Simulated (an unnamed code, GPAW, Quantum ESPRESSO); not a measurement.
# Angle-resolved view of bilayer GaSe, part 2 of 7

Wanted: the bands by layer, the work function or ionisation potential, and valence spectra of bilayer GaSe.

From the literature, measured:
- Band energy, valence band maximum against Fermi level, 3 tetralayers: -1.3 eV (ARPES, 60 eV photons; MBE grown on bilayer graphene; 300 K; relative to Fermi level, so depends on doping and band alignment with the graphene substrate). “Tunable Quasiparticle Band Gap in Few Layer GaSe/graphene Van der Waals Heterostructures”, 2017, arxiv:1707.01288.

unnamed code, Quantum ESPRESSO 7.5 and GPAW 26.7.0; DFT, PBE, plane-wave PAW, default files, scalar-relativistic (the session's first sound run).

So far, gap on the k-mesh (eV): step 2 (the crystal that the slab is cut from) 1.21.

## (4) Layer-resolved bands, DOS and potential

This is the main run. States are solved along the surface zone's path and weighed by where they lie along the normal, since photoemission sees the top layers.

input.yaml reads:

```yaml
crystal:
  lattice:
    - [3.742, 0.0, 0.0]
    - [-1.871, 3.240667061, 0.0]
    - [0.0, 0.0, 27.7352]
  atoms:
    - { symbol: Se, position: [0.3333333333, 0.6666666667, 0.731311617] }
    - { symbol: Ga, position: [0.6666666667, 0.3333333333, 0.6882273357] }
    - { symbol: Ga, position: [0.6666666667, 0.3333333333, 0.600159644] }
    - { symbol: Se, position: [0.3333333333, 0.6666666667, 0.5571945899] }
    - { symbol: Se, position: [0.6666666667, 0.3333333333, 0.4428054101] }
    - { symbol: Ga, position: [0.3333333333, 0.6666666667, 0.399840356] }
    - { symbol: Ga, position: [0.3333333333, 0.6666666667, 0.3117726643] }
    - { symbol: Se, position: [0.6666666667, 0.3333333333, 0.268688383] }
kpoints:
  mp_grid: { grid: [12, 12, 1] }
scf:
  occupations: { method: fermi_dirac, width: 0.02 }
  n_extra_bands: 12
hamiltonian:
  xc: pbe
  pseudopotentials: { kind: paw }
output:
  forces: true
  write_potential: true
  volumetric_format: []
  efg: { contact_densities: true }
  dos:
    projected: true
    de: 0.05
    e_range: [-30, 12]
    method: { smearing: { sigma: 0.12, scheme: gaussian } }
  eigenstates:
    kpoints:
      - [0.33333333, 0.33333333, 0.0]
      - [0.31666667, 0.31666667, 0.0]
      - [0.3, 0.3, 0.0]
      - [0.28333333, 0.28333333, 0.0]
      - [0.26666667, 0.26666667, 0.0]
      - [0.25, 0.25, 0.0]
      # [... 40 more points ...]
      - [0.36666667, 0.26666667, 0.0]
      - [0.35, 0.3, 0.0]
    e_range: [-8.0, 6.0]
    unfold:
      supercell_matrix: [[1, 0, 0], [0, 1, 0], [0, 0, 1]]
      layers:
        axis: 3
        edges: [0.124467, 0.355806, 0.412881, 0.587119, 0.644193, 0.875533]
```

Launch:

```bash
$ dft run input.yaml --threads 8 --pin off --max-ram 22528MiB --backend cpu --events-out ev --progress --plain --runs-dir out
```

Numbers of over 12 decimals in the logs are rounded to 6 here.

Log:

```text
[...]
Crystal: 8 atoms, lattice volume = 336.333 Å³
Basis set: ecut = 420 eV, 6597 PW (Γ), exchange–correlation on 54×54×384 points (8 copies of the dense FFT grid, shifted against one another)
Bands: 70, of which v1, the nominal top of the filled ones, is band 58 counted from 1 (57 counted from 0)
Symmetry: 12 space group operations
[...]
k-points: 19 of 144
[...]
SCF iter   1: F=—  HF=-37013.043105 eV  |F-HF|=—  |Δ(HF+E_count)|=         —  Δρ=1.40e-3  dr2=1.97e-2  ethr=1.77e-3  ⟨swp⟩=7.1  Hψ=5151  notcnv=0  defer=5
[...]
SCF iter   8: F=-37013.037216 eV  HF=-37013.037216 eV  |F-HF|=4.90e-8  |Δ(HF+E_count)|=   6.13e-7  Δρ=3.28e-6  dr2=5.07e-8  ethr=8.62e-11  ⟨swp⟩=14.2  Hψ=10778  notcnv=0
SCF 1 converged in 8 iterations: F = -37013.037216 eV  dr2 = 5.07e-8
[...]
SCF converged after 8 iterations
Free energy (F): -37013.037216 eV
[...]
Internal energy: -37013.037216 eV  (E = F + TS)
E sigma→0 (E₀):  -37013.037216 eV
Fermi energy:    2.568637 eV
[...]
--- Forces (eV/Å), atoms counted from 1 ---
  atom   1  Se     0.00000000    -0.00000000     0.08322108
  atom   2  Ga     0.00000000     0.00000000     0.07466662
  atom   3  Ga    -0.00000000     0.00000000    -0.00758933
  atom   4  Se     0.00000000    -0.00000000     0.01796617
  atom   5  Se    -0.00000000     0.00000000    -0.01796617
  atom   6  Ga    -0.00000000    -0.00000000     0.00758933
  atom   7  Ga    -0.00000000    -0.00000000    -0.07466662
  atom   8  Se     0.00000000     0.00000000    -0.08322108
  max |Σ_I F_I| component: 2.78e-17 eV/Å
[...]
atom   1  Se V_zz =    -8.705375   η = 0.0000   by run symmetry: allowed
            electrostatic potential = -4703.541445 V   contact ρ = 262885.243694 e/Å³
  atom   2  Ga V_zz =    -7.888075   η = 0.0000   by run symmetry: allowed
            electrostatic potential = -4124.043534 V   contact ρ = 187421.550856 e/Å³
  atom   3  Ga V_zz =    -7.881128   η = 0.0000   by run symmetry: allowed
            electrostatic potential = -4124.028578 V   contact ρ = 187421.671532 e/Å³
  atom   4  Se V_zz =    -8.424253   η = 0.0000   by run symmetry: allowed
            electrostatic potential = -4703.510053 V   contact ρ = 262885.837457 e/Å³
  atom   5  Se V_zz =    -8.424253   η = 0.0000   by run symmetry: allowed
            electrostatic potential = -4703.510053 V   contact ρ = 262885.837457 e/Å³
  atom   6  Ga V_zz =    -7.881128   η = 0.0000   by run symmetry: allowed
            electrostatic potential = -4124.028578 V   contact ρ = 187421.671532 e/Å³
  atom   7  Ga V_zz =    -7.888075   η = 0.0000   by run symmetry: allowed
            electrostatic potential = -4124.043534 V   contact ρ = 187421.550856 e/Å³
  atom   8  Se V_zz =    -8.705375   η = 0.0000   by run symmetry: allowed
            electrostatic potential = -4703.541445 V   contact ρ = 262885.243694 e/Å³
--- Band table (eV; the first three rows and the last of 19) ---
  k-point 0: bands = [... 54 lower, 1.0165, 1.0634, 1.0634, 1.6580, 3.3939, 3.9457, 4.5040, 4.5528, ... 8 higher]
  k-point 1: bands = [... 54 lower, 0.9055, 0.9601, 1.0913, 1.7077, 3.9078, 4.3185, 4.9365, 4.9992, ... 8 higher]
  k-point 2: bands = [... 54 lower, 0.6305, 0.6991, 1.1430, 1.6269, 4.5321, 4.6696, 4.7787, 4.9753, ... 8 higher]
  k-point 18: bands = [... 54 lower, -0.2767, -0.2767, 0.0641, 0.0641, 3.7411, 4.0569, 4.7325, 4.7325, ... 8 higher]
```

Wall time 20 s (8 threads of Arm Neoverse N1, shared host); peak memory 1.6 GiB; 2.5 min of CPU time.

This step gave:

```yaml
free_energy: -37013.0372 eV
fermi_energy: 2.569 eV
gap_on_the_k_mesh: 1.686 eV
share_of_occupied_states_in_no_projected_shell: 0.003 of the occupied states in the window
ionisation_potential_upper_face: 5.493 eV
upper_vacuum_level_less_the_lowest_empty_level_kohn_sham_affinity: 3.807 eV
ionisation_potential_lower_face: 5.493 eV
```

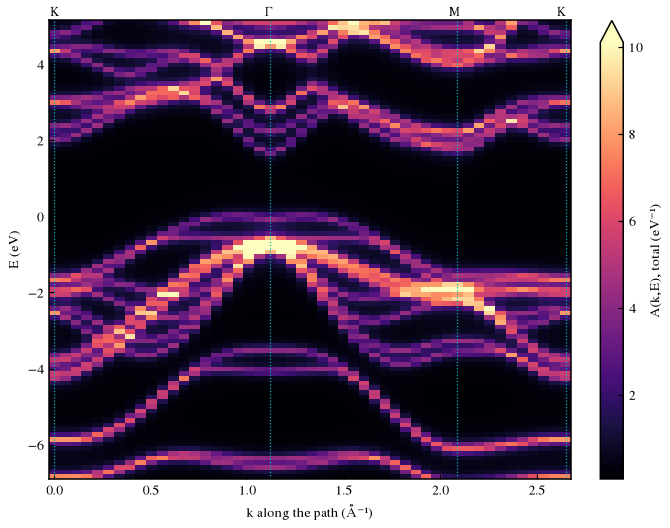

A(k,E), total over k along the path and E. Zero: valence-band maximum.

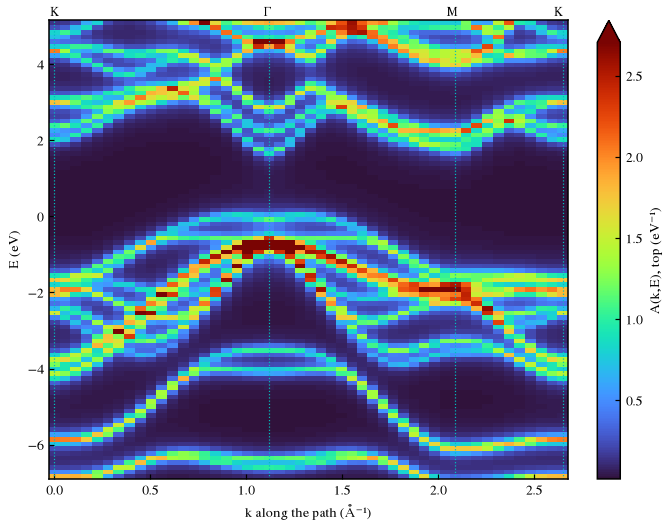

A(k,E), top over k along the path and E. Zero: valence-band maximum.

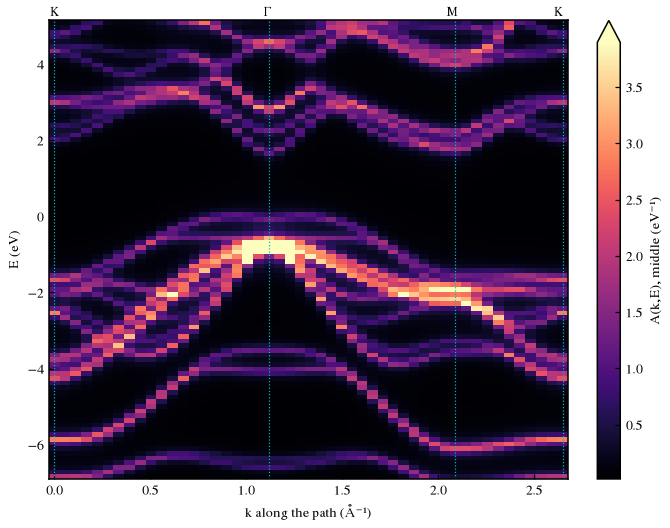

A(k,E), middle over k along the path and E. Zero: valence-band maximum.

Peaks of A(k,E) at the labelled points: for each region the eleven nearest the zero at most, each over 6 % of that point's highest, and the highest may be left out; weight and spread sum the levels within three half widths or 0.3 eV, so near peaks share levels. Peaks of the spectral function, the first 40 of 92 rows:

| point | weight on | E (eV) | A (1/eV) | weight near the peak | rms spread of levels (eV) |
| --- | --- | --- | --- | --- | --- |
| K | total | -4.24 | 5.424 | 2 | 0.065 |
| K | total | -4.12 | 5.593 | 3 | 0.174 |
| K | total | -3.82 | 5.682 | 3 | 0.172 |
| K | total | -3.72 | 5.53 | 2 | 0.063 |
| K | total | -2.52 | 8.263 | 2 | 0 |
| K | total | -1.98 | 8.562 | 2 | 0 |
| K | total | -1.64 | 8.436 | 2 | 0 |
| K | total | 2.04 | 4.279 | 1 | 0 |
| K | total | 2.34 | 4.33 | 1 | 0 |
| K | total | 3.02 | 8.075 | 2 | 0 |
| K | total | 4.36 | 8.163 | 2 | 0 |
| K | top | -4.12 | 1.473 | 0.793 | 0.17 |
| K | top | -3.82 | 1.776 | 0.856 | 0.165 |
| K | top | -2.52 | 1.611 | 0.382 | 0 |
| K | top | -1.98 | 2.776 | 0.665 | 0 |
| K | top | -1.64 | 1.963 | 0.456 | 0 |
| K | top | 2.04 | 0.944 | 0.217 | 0 |
| K | top | 2.34 | 1.176 | 0.276 | 0 |
| K | top | 3.02 | 1.996 | 0.494 | 0 |
| K | top | 4.36 | 2.08 | 0.509 | 0 |
| K | top | 4.78 | 1.148 | 0.266 | 0 |
| K | middle | -4.24 | 2.512 | 0.81 | 0.062 |
| K | middle | -3.72 | 2.185 | 0.692 | 0.06 |
| K | middle | -2.52 | 2.994 | 0.734 | 0 |
| K | middle | -1.98 | 1.571 | 0.341 | 0 |
| K | middle | -1.64 | 2.782 | 0.675 | 0 |
| K | middle | 2.04 | 0.918 | 0.217 | 0 |
| K | middle | 2.34 | 0.687 | 0.151 | 0 |
| K | middle | 3.02 | 2.253 | 0.561 | 0 |
| K | middle | 4.36 | 1.542 | 0.373 | 0 |
| K | middle | 4.78 | 1.208 | 0.286 | 0 |
| Γ | total | -4.06 | 4.08 | 1 | 0 |
| Γ | total | -3.5 | 4.094 | 1 | 0 |
| Γ | total | -0.7 | 20.4 | 9 | 0.084 |
| Γ | total | -0.06 | 4.448 | 1 | 0 |
| Γ | total | 1.68 | 4.15 | 1 | 0 |
| Γ | total | 2.24 | 4.266 | 1 | 0 |
| Γ | total | 2.82 | 7.443 | 2 | 0.024 |
| Γ | total | 4.56 | 14.87 | 4 | 0.024 |
| Γ | total | 5.04 | 5.877 | 2 | 0.058 |

The DOS has structure finer than the step of the table below, so its rows give means over 2 eV, whole bins alone (the curve runs from -16.6 to 5.39 eV). Peaks (eV: height): total -14.5: 87.9, 5.1: 10.6; Se 4p -5.9: 2.05, -3.6: 4.15, -2.0: 8.03, 3.0: 2.66; Ga 4p -3.6: 2.17, 2.5: 2.65, 4.4: 5.03, 5.1: 5.44; Se 4s -14.7: 2.23, -12.1: 6.59; Ga 4s -6.8: 3.14, -6.4: 2.53, -5.9: 1.44, 3.0: 2.60.

The DOS by E, zero at the valence-band maximum; means over each step; values in states/eV/cell:

| E (eV) | total | Se 4p | Ga 4p | Se 4s | Ga 4s | Ga 3d |
| --- | --- | --- | --- | --- | --- | --- |
| -14 | 20.8 | 0.0650 | 0.184 | 0.822 | 0.148 | 19.6 |
| -12 | 3.18 | 0.0306 | 0.485 | 2.19 | 0.147 | 0.331 |
| -10 | 0 | 0 | 0 | 0 | 0 | 0 |
| -8 | 0.133 | 0.0459 | 0.00594 | 0.00209 | 0.0771 | 5.1e-4 |
| -6 | 3.12 | 1.11 | 0.389 | 0.194 | 1.39 | 0.0108 |
| -4 | 2.87 | 1.68 | 0.740 | 0.122 | 0.298 | 0.0108 |
| -2 | 6.62 | 4.81 | 1.46 | 0.0893 | 0.189 | 0.0315 |
| 0 | 1.25 | 0.881 | 0.265 | 0.0120 | 0.0677 | 0.00546 |
| 2 | 2.89 | 0.979 | 0.902 | 0.131 | 0.691 | 0.00684 |
| 4 | 4.54 | 0.958 | 2.23 | 0.187 | 0.517 | 0.00575 |

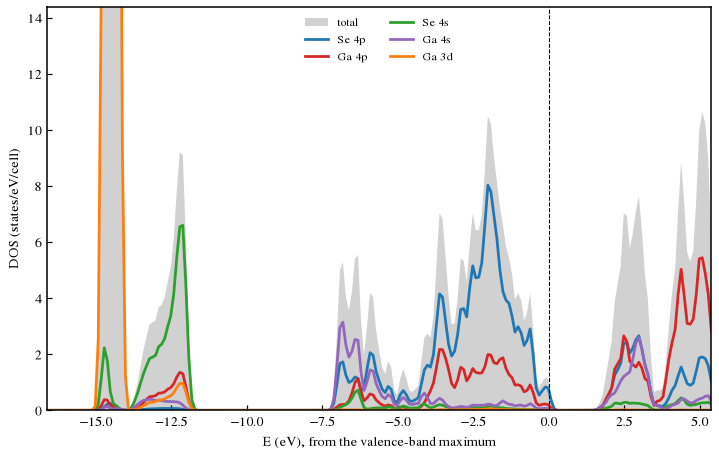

DOS, plotted against E. The peaks of deep states run off the scale.

Simulated valence spectra by photon energy, shown to 13 eV, since a deeper line would dwarf them at some energies; the 100 % can be that line's tail at the edge; this run's widths, added to any smearing of the DOS itself: Gaussian 0.15 eV, Lorentzian 0.05 eV plus 0.08 an eV of depth. The intensity by binding energy, zero at the valence-band maximum; values in % of the maximum within 13 eV:

| binding energy (eV) | 21.2 eV | 40.8 eV | 600 eV | 1486.7 eV | 8047.8 eV |
| --- | --- | --- | --- | --- | --- |
| -1 | 0.933 | 1.42 | 1.28 | 1.62 | 0.914 |
| 0 | 11.8 | 12.3 | 5.60 | 11.4 | 7.20 |
| 1 | 46.3 | 47.2 | 18.9 | 41.6 | 25.5 |
| 2 | 98.4 | 98.9 | 38.2 | 85.1 | 50.7 |
| 3 | 45.7 | 46.6 | 19.5 | 42.3 | 26.2 |
| 4 | 25.1 | 28.2 | 13.6 | 29.4 | 24.4 |
| 5 | 10.5 | 15.3 | 8.55 | 17.3 | 17.6 |
| 6 | 18.0 | 28.5 | 15.1 | 33.0 | 37.4 |
| 7 | 10.8 | 21.2 | 12.9 | 26.7 | 32.6 |
| 8 | 1.56 | 5.22 | 6.46 | 7.53 | 5.97 |
| 9 | 0.662 | 4.87 | 7.98 | 7.77 | 4.93 |
| 10 | 0.390 | 6.77 | 11.9 | 11.4 | 7.51 |
| 11 | 0.264 | 12.7 | 21.3 | 22.4 | 18.7 |
| 12 | - | 38.1 | 54.4 | 71.7 | 83.9 |

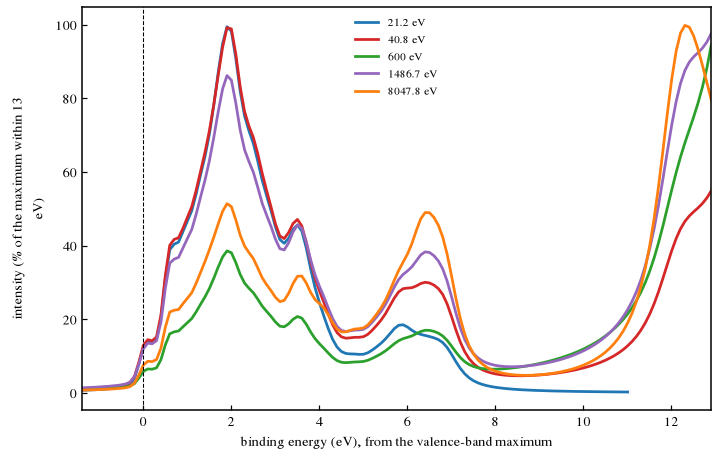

Intensity against binding energy.

Maxima picked by a test of local sharpness, so broad peaks and shoulders can be missing; peaks within 0.45 eV of a curve's cut are left out. Valence peaks, by row:

| photon energy (eV) | binding energy (eV) | height (% of the maximum within 13 eV) | main shell | its share (%) |
| --- | --- | --- | --- | --- |
| 21.2 | 5.889 | 18.59 | Se 4p | 94.09 |
| 21.2 | 3.489 | 45.63 | Se 4p | 91.95 |
| 21.2 | 1.939 | 100 | Se 4p | 95.74 |
| 21.2 | 0.1391 | 14.07 | Se 4p | 95.23 |
| 40.8 | 14.49 | 232.6 | Ga 3d | 97.05 |
| 40.8 | 6.439 | 30.07 | Se 4p | 44.95 |
| 40.8 | 3.489 | 47.17 | Se 4p | 83.25 |
| 40.8 | 1.939 | 100 | Se 4p | 92.16 |
| 600 | 14.49 | 516.5 | Ga 3d | 99.07 |
| 600 | 6.439 | 17.06 | Ga 4s | 34.58 |
| 600 | 3.539 | 20.83 | Se 4p | 67.43 |
| 600 | 1.939 | 38.77 | Se 4p | 82.25 |
| 1487 | 14.49 | 374.8 | Ga 3d | 96.35 |
| 1487 | 6.439 | 38.39 | Ga 4s | 44.36 |
| 1487 | 3.539 | 45.81 | Se 4p | 71.51 |
| 1487 | 1.939 | 86.59 | Se 4p | 85.53 |
| 8048 | 14.44 | 48.45 | Ga 3d | 48.89 |
| 8048 | 12.34 | 100 | Se 4s | 93.01 |
| 8048 | 6.439 | 49.19 | Ga 4s | 62.08 |
| 8048 | 3.589 | 32.02 | Se 4p | 53.93 |
| 8048 | 1.939 | 51.62 | Se 4p | 76.65 |

The planar mean, electrostatic potential oscillates, so the rows of the table below give means over windows of 2 Å about each position, cut where the curve ends. Its maxima inside the range that stand out by 2 % of the span (Å: eV): 9.8: 2.48, 13.9: 4.69, 17.9: 2.48. Its minima: 8.1: -6.27, 11.7: -6.25, 16.0: -6.25, 19.6: -6.27.

From the valence-band maximum. Planar mean, electrostatic potential against z; means over each step:

| z (Å) | planar mean, electrostatic potential (eV) |
| --- | --- |
| 0 | 5.49 |
| 2 | 5.49 |
| 4 | 5.49 |
| 6 | 3.74 |
| 8 | -4.27 |
| 10 | -0.305 |
| 12 | -3.96 |
| 14 | 2.83 |
| 16 | -4.32 |
| 18 | -0.305 |
| 20 | -3.90 |
| 22 | 4.57 |
| 24 | 5.49 |
| 26 | 5.49 |

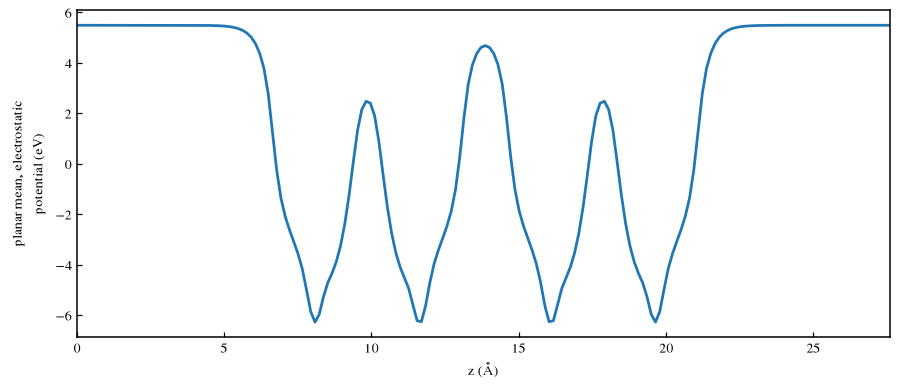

Planar mean, electrostatic potential against z.

Shapes are the site's partial DOS without matrix elements, which overweights lines from ligand s bands. Intensity against emission energy less the core level's binding energy, zero at the valence-band maximum; read off at these points; 7 of 10 lines; values in % of the unpolarised maximum:

| emission energy less the core level's binding energy (eV) | Se K-beta valence | Se K-beta valence, E along x | Se K-beta valence, E along y | Se K-beta valence, E along z | Se L3-N1 | Ga K-beta valence | Ga K-beta valence, E along x |
| --- | --- | --- | --- | --- | --- | --- | --- |
| -16 | 2.06 | 2.08 | 2.08 | 2.04 | 14.4 | 6.90 | 7.08 |
| -15 | 2.67 | 2.70 | 2.70 | 2.61 | 28.9 | 11.4 | 11.8 |
| -14 | 3.20 | 3.28 | 3.28 | 3.02 | 49.2 | 18.2 | 18.7 |
| -13 | 3.62 | 3.78 | 3.78 | 3.31 | 87.0 | 26.8 | 28.7 |
| -12 | 4.09 | 4.30 | 4.30 | 3.66 | 89.6 | 26.5 | 30.0 |
| -11 | 4.84 | 5.12 | 5.12 | 4.26 | 39.0 | 17.0 | 18.6 |
| -10 | 6.30 | 6.77 | 6.77 | 5.35 | 17.6 | 11.8 | 11.7 |
| -9 | 9.06 | 9.96 | 9.96 | 7.26 | 10.2 | 11.2 | 9.63 |
| -8 | 14.5 | 16.4 | 16.4 | 10.7 | 7.94 | 14.7 | 10.7 |
| -7 | 24.0 | 27.5 | 27.5 | 16.9 | 10.5 | 24.6 | 15.2 |
| -6 | 33.4 | 37.7 | 37.7 | 24.8 | 11.9 | 34.7 | 21.3 |
| -5 | 42.3 | 44.6 | 44.6 | 37.8 | 9.12 | 40.6 | 32.3 |
| -4 | 61.0 | 59.4 | 59.4 | 64.4 | 9.04 | 65.6 | 61.9 |
| -3 | 86.1 | 80.6 | 80.6 | 97.2 | 7.30 | 92.2 | 91.3 |
| -2 | 99.9 | 90.9 | 90.9 | 118 | 6.85 | 99.7 | 94.9 |
| -1 | 78.8 | 69.7 | 69.7 | 96.9 | 4.31 | 76.0 | 59.4 |
| 0 | 45.0 | 37.1 | 37.1 | 60.7 | 2.22 | 38.9 | 26.9 |
| 1 | 23.1 | 19.2 | 19.2 | 30.9 | 1.28 | 18.1 | 13.4 |

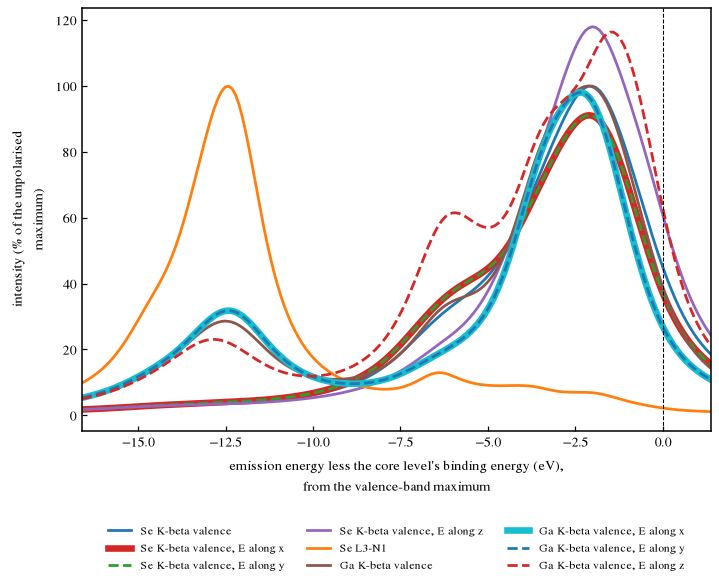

Intensity, plotted against emission energy less the core level's binding energy.

Window up to 5.4 eV. Shell moments, by row:

| element | shell | occupied states an atom | centre of occupied part (eV) | rms width of occupied part (eV) | centre up to the window's top (eV) | rms width up to the window's top (eV) |
| --- | --- | --- | --- | --- | --- | --- |
| Se | 4s | 1.715 | -11.75 | 2.866 | -10.23 | 5.367 |
| Se | 4p | 4.313 | -2.876 | 2.013 | -1.525 | 3.214 |
| Ga | 4s | 1.158 | -6.398 | 3.036 | -2.947 | 5.228 |
| Ga | 4p | 1.762 | -4.737 | 4.171 | 0.02957 | 5.305 |
| Ga | 3d | 9.989 | -14.41 | 0.7091 | -14.4 | 0.8563 |

Shapes are the site's partial DOS without matrix elements, which overweights lines from ligand s bands. Emission peaks, by row:

| line | energy (eV) | height (%) |
| --- | --- | --- |
| Se K-beta valence | -2.039 | 100 |
| Se K-beta valence, E along x | -2.089 | 91.1 |
| Se K-beta valence, E along y | -2.089 | 91.1 |
| Se K-beta valence, E along z | -1.989 | 118 |
| Se L3-N1 | -12.44 | 100 |
| Se L3-N1 | -6.389 | 12.97 |
| Ga K-beta valence | -12.49 | 28.62 |
| Ga K-beta valence | -2.139 | 100 |
| Ga K-beta valence, E along x | -12.44 | 31.8 |
| Ga K-beta valence, E along x | -2.339 | 98.06 |
| Ga K-beta valence, E along y | -12.44 | 31.8 |
| Ga K-beta valence, E along y | -2.339 | 98.06 |
| Ga K-beta valence, E along z | -12.84 | 23.07 |
| Ga K-beta valence, E along z | -5.939 | 61.51 |
| Ga K-beta valence, E along z | -1.489 | 116.4 |
| Ga L3-N1 | -12.89 | 16.18 |
| Ga L3-N1 | -6.489 | 100 |

(Part 2 of 7 ends here.)

[Logs are printed without paths, hosts, clocks, repeated set-up lines and the standing remarks that a program may print on its own settings, such as how far it seeks lower states.]

[Hosts, paths, dates, database ids (printed as entryN), source tags and the programs' standing remarks are cut or masked in the printed files.]

[Maps of the electrostatic potential energy from the unnamed code leave out the sawtooth potential of an applied field or a dipole correction, so their vacuum need not be flat; work functions include it.]
